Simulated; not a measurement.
# Charge state +1 of Na_i (8-fold void) in NaCl (Fm-3m), part 2 of 2

How does the lattice of NaCl (Fm-3m) respond to Na_i (8-fold void) at charge +1, and which states lie at the filling edge? The model is a cell of 54 host atoms with 1 Na put in.

Plane-wave PAW DFT, PBEsol; relaxation and single points of a defect supercell at fixed charge in a uniform background.

So far: Set-up; Relaxation, PBEsol.

### Step 3. Levels and charges at this geometry

Level of this step: plane-wave PAW DFT, PBEsol; single point of a charged defect supercell on the structure relaxed with PBEsol; PAW set soft_1.

The relaxed structure is kept and the sampling changed to a 2×2×2 shifted mesh. This run also reports how far each state near the gap is spread.

The sampling is now a 2×2×2 shifted mesh.

Contents of qp1.point/input.yaml:

```yaml
crystal:
  checkpoint: "../qp1.relax.run"
  host: checkpoint
total_charge: 1
basis:
  ecutwfc: 420
  xc_grid: 2
hamiltonian:
  xc: pbesol
  pseudopotentials: { kind: paw, paw: { folder: soft_1 }, xc_functional: pbe }
kpoints:
  mp_grid: { grid: [2, 2, 2], shift: [0.5, 0.5, 0.5] }
scf:
  occupations: { method: fermi_dirac, width: 0.01 }
  max_iter: 80
output:
  forces: true
  eigenvalues: true
  charged_corrections:
    epsilon: 2.56
    static_epsilon: 6.02
    defect_position: [0.25, 0.25, 0.916667]
  eigenstates: { localisation: true }
  populations: true
  band_densities: [{ bands: [v1, v1] }, { bands: [c1, c1] }]
  write_density: true
  write_potential: true
  volumetric_format: npy
  elf: true
checkpoint:
  read: "../qp1.relax.run"
  write: "../qp1.point.run"
  compress: false
  write_wavefunctions: false
  write_every: 100000
```

Launch:

```sh
$ dft run input.yaml --threads 4 --pin off --max-ram 7536MiB --backend cpu --events-out ev --progress --plain --runs-dir out
```

Numbers of over 12 decimals in the logs are rounded to 6 here.

The log of the run:

```text
[...]
crystal.checkpoint: the structure is that of <dir>, a `relax` run, at its step 5: its result, under pbesol at a charge of 1 e; 55 atoms read, 0 with a starting moment; crystal.structure_sha256 for this input is
[...]
Crystal: 55 atoms, lattice volume = 1186.628 Å³
Basis set: ecut = 420 eV, 23289 PW (Γ), exchange–correlation on 160×160×160 points (8 copies of the dense FFT grid, shifted against one another)
Bands: 275, of which v1, the nominal top of the filled ones, is band 220 counted from 1 (219 counted from 0)
Symmetry: 1 space group operations
[...]
k-points: 4 of 8 (time reversal used)
[...]
iter 1 solved again at ethr=5.54e-7 eV; its pass at ethr=3.10e-3 eV (dr2=2.44e-3 eV) is discarded
[...]
SCF iter   5: F=-70067.684754 eV  HF=-70067.684754 eV  |F-HF|=4.38e-8  |Δ(HF+E_count)|=   2.91e-7  Δρ=2.13e-6  dr2=4.82e-8  ethr=2.27e-11  ⟨swp⟩=20.5  Hψ=10609  notcnv=0
SCF 1 converged in 5 iterations: F = -70067.684754 eV  dr2 = 4.82e-8
[...]
SCF converged after 5 iterations
Free energy (F): -70067.684754 eV
[...]
Internal energy: -70067.684754 eV  (E = F + TS)
E sigma→0 (E₀):  -70067.684754 eV
Fermi energy:    3.869477 eV
[...]
--- Forces (eV/Å), atoms counted from 1 ---
  atom   1  Na     0.00032151     0.00009804     0.00008482
  atom   2  Cl    -0.01144433    -0.01116785     0.00999289
  [... 3 atoms left out ...]
  atom   6  Cl     0.01741965     0.01779599     0.01735651
  atom   7  Na    -0.00248121     0.00331523     0.00380523
  [... 4 atoms left out ...]
  atom  12  Cl    -0.00721534     0.00596440    -0.00730086
  [... 6 atoms left out ...]
  atom  19  Na     0.00246847    -0.00201993     0.00261558
  [... 4 atoms left out ...]
  atom  24  Cl     0.00873643    -0.00973898    -0.00998748
  atom  25  Na    -0.00442960    -0.00491751    -0.00459220
  [... 3 atoms left out ...]
  atom  29  Na     0.00371772     0.00335969    -0.00260230
  atom  30  Cl     0.00028759    -0.00007529     0.00272547
  [... 24 atoms left out ...]
  atom  55  Na    -0.00528235    -0.00155955    -0.00697137
  max |Σ_I F_I| component: 7.15e-6 eV/Å
--- Charged-cell corrections in eV (Makov–Payne, q = +1.000 e, ε = 2.560 of the electrons, 6.020 with the ions) ---
[...]
E_corr1          = +0.767273  (monopole, q²α_M/2εL)
  F Makov-Payne    = n/a  (the rows are of the electrons' constant alone; dft place-levels tells what screens the charge)
[...]
--- Band table (eV) ---
[...]
[... further k-points left out ...]
--- Löwdin populations: 55 sites ---
  site symbol       q [e]
     0     Na      8.3100
     1     Cl      7.6359
  [... 3 atoms left out ...]
     5     Cl      7.6359
     6     Na      8.3012
  [... 4 atoms left out ...]
    11     Cl      7.6359
  [... 6 atoms left out ...]
    18     Na      8.3012
  [... 4 atoms left out ...]
    23     Cl      7.6359
    24     Na      8.3013
  [... 3 atoms left out ...]
    28     Na      8.3012
    29     Cl      7.6399
  [... 24 atoms left out ...]
    54     Na      8.3170
  spilling = 0.002399 (of n_electrons = 440.000000)
--- Band densities, each state counted as filled ---
  window                                       electrons  max residual (eV)  cut levels
  bands: [v1, v1]                               2.000000             2.4e-9           1
  bands: [c1, c1]                               2.000000             3.3e-4           0
```

Run time: 70 s. Hardware: 4 threads of Arm Neoverse V2, shared host; peak memory 5.1 GiB; 4.5 min of CPU time.

Under PBEsol at a 2×2×2 shifted mesh the largest force component on this structure is 0.02 eV/Å.

States next to the filling edge at the first k-point, on the run's own zero (eigenstates.tsv). The participation number counts the atoms that a state is spread over, of 55; bands count from 0.

```csv
spin,band,energy (eV),occupation,participation,largest share on,share
both,214,1.089,2.00,15.9,Cl42,0.10
both,215,1.120,2.00,16.8,Cl52,0.13
both,216,1.144,2.00,20.8,Cl40,0.11
both,217,1.145,2.00,20.8,Cl16,0.12
both,218,1.266,2.00,22.1,Cl46,0.08
both,219,1.266,2.00,22.1,Cl18,0.08
both,220,6.466,0.00,50.5,Na7,0.03
both,221,7.673,0.00,44.4,Na25,0.05
both,222,8.085,0.00,41.7,Na55,0.06
both,223,8.155,0.00,30.8,Na7,0.09
both,224,8.156,0.00,30.8,Na29,0.10
```

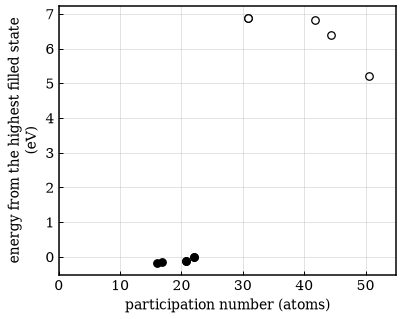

States next to the filling edge at the first k-point: energy against spread. Filled marks are occupied, open marks empty.

Under PBEsol at the first k-point of a 2×2×2 shifted mesh, the highest filled state is spread over 22 of 55 atoms, and the lowest empty one, 5.20 eV above it, is spread over 51 of 55 atoms.

Löwdin populations of the atoms near the centre, and their excess over far atoms of the same element, which can also hold differences between inequivalent host sites (the log counts sites from 0):

```csv
atom,distance from the centre (Å),electrons,excess
Na55,0.01,8.317,0.007
Cl12,2.49,7.636,-0.007
Cl24,2.50,7.636,-0.007
Cl2,2.50,7.636,-0.007
Cl6,2.51,7.636,-0.007
Na25,2.85,8.301,-0.009
Na29,2.85,8.301,-0.009
Na7,2.85,8.301,-0.009
```

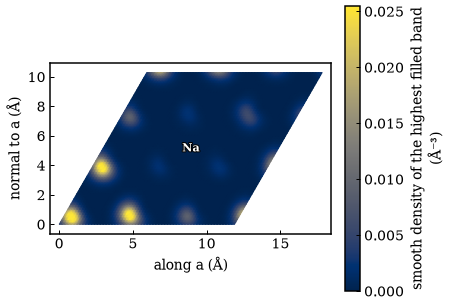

Smooth density of the highest filled band in the ac plane at fractional y = 0.250, through the centre, with atoms of Na within 0.45 Å of it.

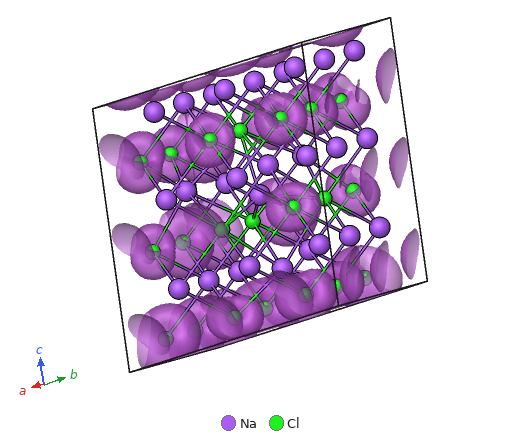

Surface of smooth density of the highest filled band = 0.0048 Å⁻³, which holds about 70 % of the integral of its size. Bonds to atoms that aren't drawn are left out.

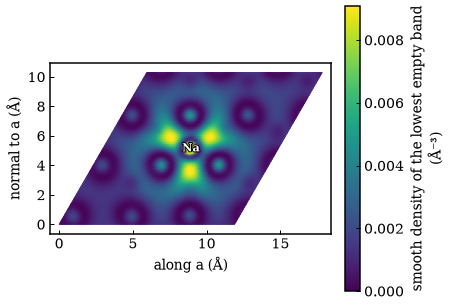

Smooth density of the lowest empty band in the ac plane at fractional y = 0.250, through the centre, with atoms of Na within 0.45 Å of it.

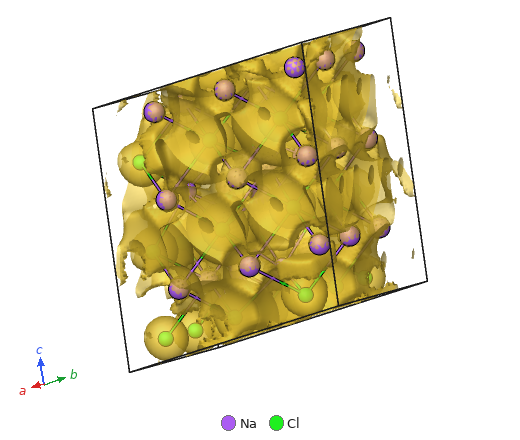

Surface of smooth density of the lowest empty band = 0.0014 Å⁻³, which holds about 70 % of the integral of its size. Bonds to atoms that aren't drawn are left out.

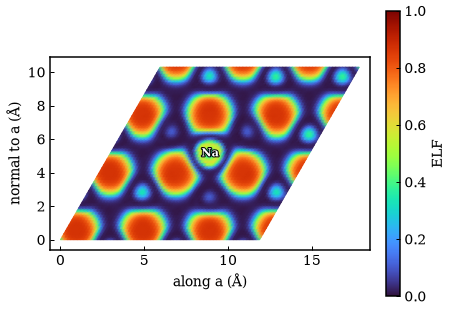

ELF in the ac plane at fractional y = 0.250, through the centre, with atoms of Na within 0.45 Å of it. It is the smooth field of the valence electrons, not physical close to the nuclei.

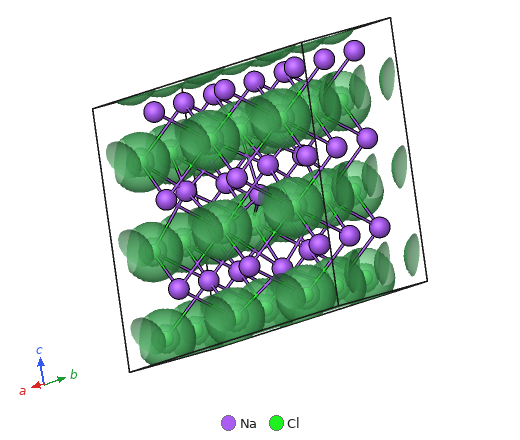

Surface of ELF = 0.8. Bonds to atoms that aren't drawn are left out.

From the caveats of place-levels on the PBEsol run of this state at a 2×2×2 shifted mesh, each cut to its opening words:

- charge +1: it parts from the run at its places by a charge that spreads by about 2.9 Å along one vector (1.7 Å or more is wide), by its potential at epsilon 2.56, taken [...]
- charge +1: its displacements don't fall off away from the defect: farther atoms stand 0.033 Å off the host's places

### Step 4. What came out

```yaml
charge: +1
total_moment: none, the run has no spin polarisation
energy_gained_in_the_first_finished_relaxation_of_this_state_as_set_up: 1.26 eV, from the start as set up
largest_displacement_from_the_places_given_at_the_start: 0.43 Å
neighbours_of_na55: Cl 2.50, Cl 2.50, Cl 2.50, Cl 2.50, Na 2.85, Na 2.85, Na 2.85, Na 2.85 Å
highest_filled_state_at_the_first_k_point: spread over 22 of 55 atoms
lowest_empty_state_at_the_first_k_point: 5.20 eV above it, spread over 51 of 55 atoms
```

At charge +1 the cell relaxes by 1.26 eV from its start (a figure that depends in part on that start) in its first finished relaxation; after the last one (PBEsol) atoms stand up to 0.43 Å from the places given at the start; at the first k-point the highest filled state is spread over 22 of 55 atoms and the lowest empty one lies 5.20 eV above it. place-levels (PBEsol) holds charge +1 at 0 μB, and puts (+1/0) at 5.05 eV (with band filling) above the valence top, with a gap of 5.01 eV. The energy fell by 1.265 eV from the randomly displaced start; against the sites as typed, Na7 ends farthest off, by 0.43 Å, once the mean shift is taken out. Against a neutral run at the same places, place-levels reads the difference in charge as wide (2.87 Å where it is widest against the cell, wide from 1.68 Å); the carrier so read can be that of either run. Keep in mind: PBEsol makes the gap too small and tends to spread out bound carriers.

[Logs are printed without paths, hosts, clocks, repeated set-up lines and the standing remarks that a program may print on its own settings, such as how far it seeks lower states.]

[Hosts, paths, dates, database ids (printed as entryN), source tags and the programs' standing remarks are cut or masked in the printed files.]

[A defect's name tells the site on which it was built; relaxed atoms can leave that site.]

[For some hosts the program warned that the k-mesh of the response run may be too coarse for force constants and the static dielectric constant; such warnings are not shown here.]
